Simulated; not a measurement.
Run report: CH12N2Si, single-point calculation

- system: CH12N2Si
- method: RKS PBE0-D4/def2-TZVPP

The geometry is the reactant side of a reaction. The reaction was set up to form Si1–N7, H6–N9 and C2–H8 and to break Si1–C2, H6–N7 and H8–N9 (atoms counted from 1 in the order of the input); sticks are drawn by distance alone. The geometry comes from this level: PBE0-D4/def2-TZVP.

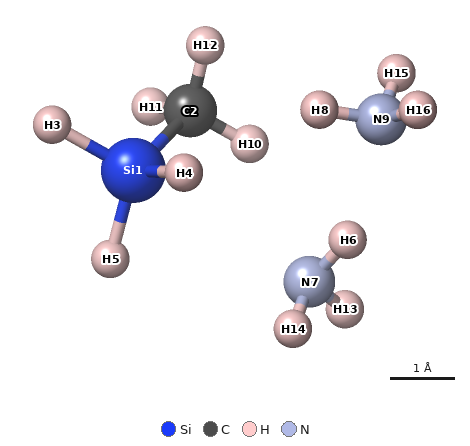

Fig. 1: The input geometry (ball-and-stick view, seen at a tilt; atoms are numbered from 1 in the order of the input). Bond lengths as drawn: C–H 1.09 Å, C–Si 1.87 Å, H–N 1.01 to 1.02 Å and H–Si 1.48 to 1.49 Å.

**Input**
```yaml
crystal:
  periodic: [false, false, false]
  atoms:
    - {symbol: Si, position_ang: [-0.001822, 0.577464, -1.815834]}
    - {symbol: C, position_ang: [0.732420, -1.085294, -1.380845]}
    - {symbol: H, position_ang: [0.760229, 1.159828, -2.961910]}
    - {symbol: H, position_ang: [0.129007, 1.552566, -0.697010]}
    - {symbol: H, position_ang: [-1.423539, 0.490234, -2.231224]}
    - {symbol: H, position_ang: [-1.072022, -0.026852, 1.488654]}
    - {symbol: N, position_ang: [-1.785280, -0.244979, 0.793508]}
    - {symbol: H, position_ang: [1.118362, 1.023894, 1.364610]}
    - {symbol: N, position_ang: [0.922588, 0.509138, 2.215672]}
    - {symbol: H, position_ang: [0.175641, -1.518769, -0.549744]}
    - {symbol: H, position_ang: [0.677572, -1.763759, -2.235358]}
    - {symbol: H, position_ang: [1.784033, -0.986218, -1.100178]}
    - {symbol: H, position_ang: [-2.315024, -1.039500, 1.130276]}
    - {symbol: H, position_ang: [-2.424340, 0.539456, 0.754936]}
    - {symbol: H, position_ang: [1.544783, -0.289792, 2.229406]}
    - {symbol: H, position_ang: [1.177193, 1.102782, 2.995141]}
basis:
  gaussian: {orbitals: def2-TZVPP}
hamiltonian: {xc: pbe0, dispersion: d4}
output: {orbitals: {seedname: orbitals}}
```

Machine: 8 threads of Arm Neoverse V2, 23 GiB of memory available, shared host.

Launch command:
```bash
dft run in.yaml --threads 8 --pin off --events-out ev --progress --plain --max-ram 19148MiB
```

**Log**
```
Functional definition: PBE0
  name "PBE0"
  cite "Adamo & Barone, J. Chem. Phys. 110, 6158 (1999) doi:10.1063/1.478522"
  cite "Perdew, Burke & Ernzerhof, Phys. Rev. Lett. 77, 3865 (1996) doi:10.1103/PhysRevLett.77.3865"
  parent pbe
  parameter a = 0.25
  parameter kappa = 0.804
  parameter beta = 0.06672455060314922
  exchange = (1 - a)*pbe_x(kappa = kappa, mu = beta*pi^2/3) + a*exact_x
  correlation = pbe_c(beta = beta)
1489 factors; their error is unknown
mean field evaluation 1: about -12069.5728 eV, gradient 8.7e1 eV
mean field evaluation 2: about -12058.8492 eV, gradient 1.1e2 eV
mean field evaluation 4: about -12084.3090 eV, gradient 3.7e0 eV
mean field evaluation 8: about -12084.3403 eV, gradient 5.3e-2 eV
mean field evaluation 16: about -12084.3563 eV, gradient 2.2e-5 eV
mean field -12084.35633868 eV, -444.0919043755 hartree, gradient 2.2e-5 eV, S^2 0.000000; 0 other end points of the search recorded, 0 dependent functions left out
reference -12084.35637620 eV, -444.0919057543 hartree; 23, 23 occupied and 280, 280 virtual orbitals, 1489 factors
Total energy: -12084.56077562 eV, -444.0994172947 hartree
```

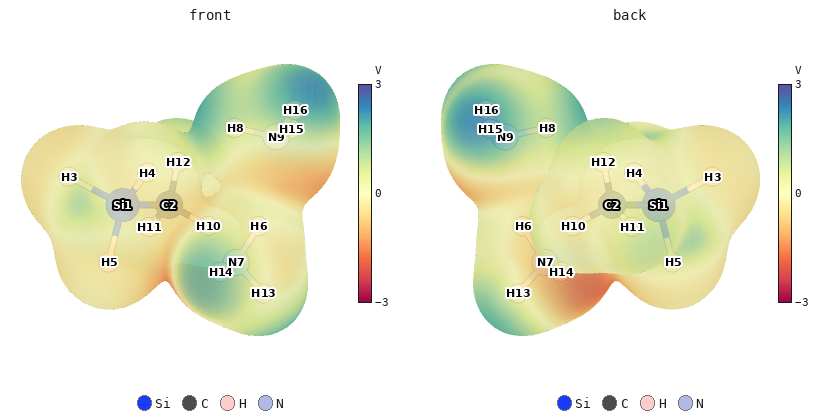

Fig. 2: The electrostatic potential painted on the density surface at 0.004 e/bohr³, seen at a tilt and from behind; the colour scale runs from red (negative) to blue (positive).

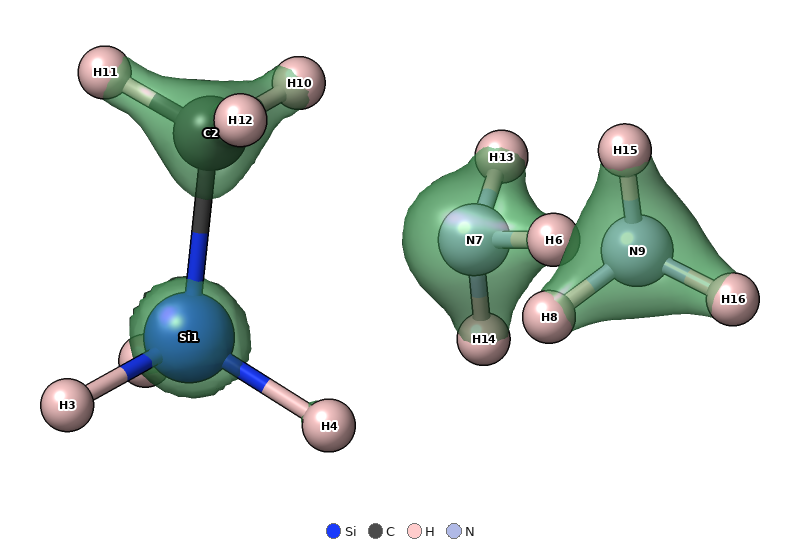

Fig. 3: Isosurface of the electron density at 1.5 e/Å³ (green), seen from the side. At this value the surface falls into seven separate pieces. It is pinched off along the N···H (2.19 Å) and C–Si (1.87 Å) contacts. On the grid the lowest density along these lines, outside the cores, is 0.13 e/Å³ (N···H, 2.19 Å), 0.83 e/Å³ (C–Si, 1.87 Å), 2.3 e/Å³ (N–H, 1.01 Å) and 1.9 e/Å³ (C–H, 1.09 Å).

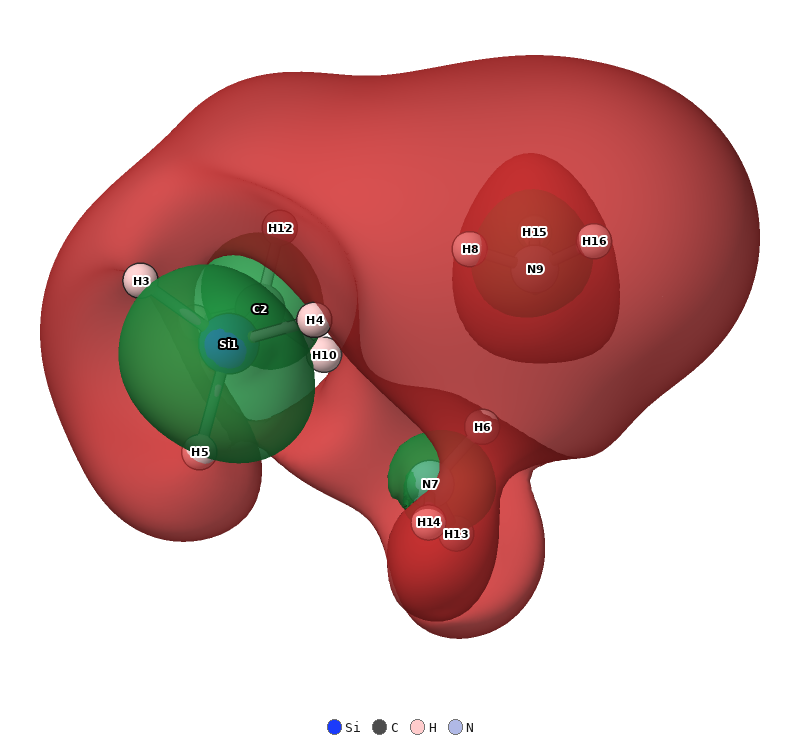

Fig. 4: One frontier orbital at ±0.04 Å⁻³ᐟ² (green and red are the two phases), seen face on. The LUMO, at 0.51 eV. It lies mainly on H15 (15 %), Si1 (15 %), H16 (15 %), N9 (10 %) and H8 (10 %).

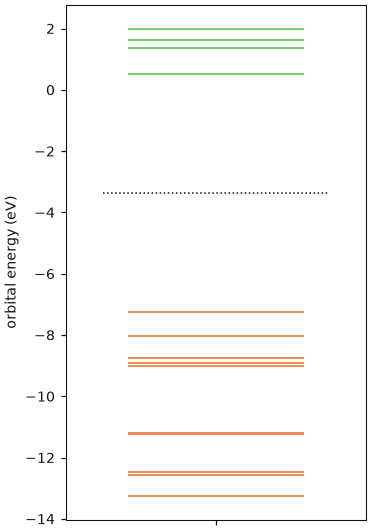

Fig. 5: Orbital energies near the frontier; the dotted line parts filled from empty levels, and levels within 0.02 eV of each other stand side by side. Highest filled −7.24 eV, lowest empty 0.51 eV, 7.75 eV apart.

**Summary**

```csv
quantity,value
outcome,converged
total energy,−12084.5608 eV
mean-field energy,−12084.3564 eV
dispersion energy,−0.2044 eV
SCF solution under orbital rotations,stable
HOMO,−7.24 eV
LUMO,0.51 eV
wall time,1.8 s (CPU time 12 s)
peak memory,0.75 GiB
```
